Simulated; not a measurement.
# Settings and their price: Pmmn (COD entry) TiNCl, displaced supercell (72 atoms)

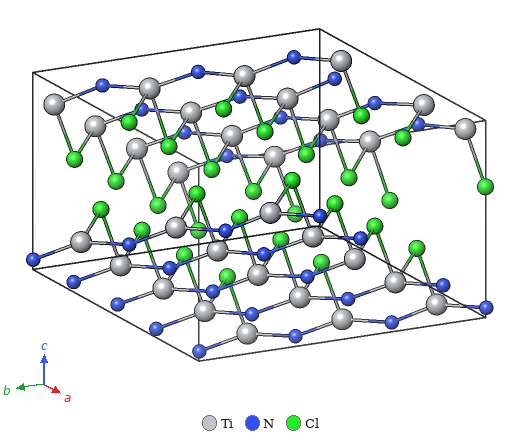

The cell (titanium light grey, nitrogen blue, chlorine green). Some periodic images of atoms are drawn too.

The cell holds 72 atoms: 24 Ti, 24 N and 24 Cl. Cell: a = 13.553 Å, b = 12.283 Å, c = 7.803 Å, α = 90.0°, β = 90.0°, γ = 90.0°. It derives from TiNCl (Pmmn, COD entry), repeated 4×3×1. Pmmn (COD entry) TiNCl (cell 3.258, 3.937, 7.803, 90, 90, 90), 4 x 3 x 1 conventional cells, biaxial (x, y) strain +4 %; every coordinate displaced by a Gaussian of 0.03 Å.

Geometry: as built.

Reference run: Kohn-Sham DFT, PBE, PAW (set soft_2), plane waves, cutoff 420 eV, Γ point, fixed occupations.

```
r.m.s. force component                           : 0.5389 eV/Å
pressure                                         : -6.298 GPa
gap (highest filled to lowest empty level) : 0.5978 eV
SCF cycles                                       : 11
time                                             : 5.7 s on 8 threads of Intel Xeon Platinum 8559C (Emerald Rapids), shared host
```

Variants, in no order:
A. norm-conserving potentials (1240 eV)
B. functional r2SCAN (500 eV)
C. functional BLYP
D. cutoff 250 eV
E. dispersion D4

**Question.** Rank the variants by how far their forces lie from the reference's, least first.

A, E, B, C, D.

| variant | Δ force, r.m.s. (meV/Å) | share of r.m.s. force (%) |
| --- | --- | --- |
| A. norm-conserving potentials (1240 eV) | 4.97 | 0.923 |
| E. dispersion D4 | 27.4 | 5.08 |
| B. functional r2SCAN (500 eV) | 57.1 | 10.6 |
| C. functional BLYP | 106 | 19.7 |
| D. cutoff 250 eV | 259 | 48.0 |

The main run has no spin polarisation, so moments on Ti can't form in it, and no Hubbard term.

[Logs are printed without paths, hosts, clocks, repeated set-up lines and the standing remarks that a program may print on its own settings, such as how far it seeks lower states.]

[Hosts, paths, dates, database ids (printed as entryN), source tags and the programs' standing remarks are cut or masked in the printed files.]
